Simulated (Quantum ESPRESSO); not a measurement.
# BAs, AlAs and GaAs: how the bands change down the column

BAs, AlAs and GaAs in one structure type (F4̄3m), each calculated in Quantum ESPRESSO with the PBE functional and spin–orbit coupling. They differ in one element alone, B, Al and Ga, which stand in one column of the periodic table. Each panel has its zero at its own valence-band top.

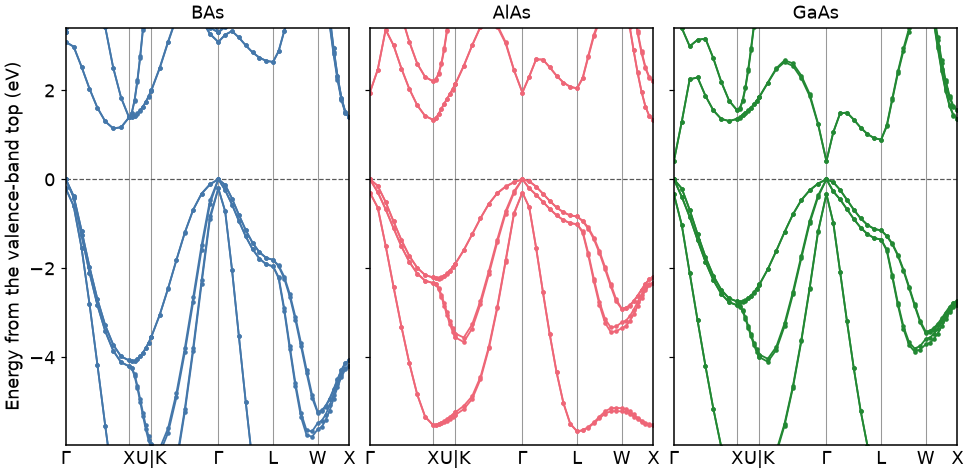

| compound | a (Å) | gap on the path (eV) | kind | valence top | conduction bottom |
| --- | --- | --- | --- | --- | --- |
| BAs | 4.78 | 1.14 | indirect | Γ | between X and Γ (about 25 % of the way from X) |
| AlAs | 5.66 | 1.34 | indirect | Γ | X |
| GaAs | 5.65 | 0.41 | direct | Γ | Γ |

The gap doesn't follow the column: BAs has 1.14 eV, AlAs has 1.34 eV and GaAs has 0.41 eV. BAs is indirect, AlAs is indirect and GaAs is direct. Spin–orbit coupling is included.

Wall times in the study that this comes from, which may hold more runs than are used here (Quantum ESPRESSO's pw.x, PBE, spin-orbit, 2 atoms, cutoff 76 Ry), on shared hosts:

| run | formula | k-mesh | hardware | wall time |
| --- | --- | --- | --- | --- |
| SCF | BAs | 8×8×8 | 4 MPI ranks of Arm Neoverse V1 | 16 s |
| bands at fixed density | BAs | – | 4 MPI ranks of Arm Neoverse V1 | 10 s |
| SCF | AlAs | 6×6×6 | 8 MPI ranks of Arm Neoverse V2 | 11 s |
| bands at fixed density | AlAs | – | 8 MPI ranks of Arm Neoverse V2 | 11 s |
| SCF | GaAs | 6×6×6 | 4 MPI ranks of Arm Neoverse V2 | 20 s |
| bands at fixed density | GaAs | – | 4 MPI ranks of Arm Neoverse V2 | 20 s |

Each time is that of one step. Some steps read the files of earlier runs, which need not all be listed here.

[This study's Quantum ESPRESSO runs used version 7.5.]
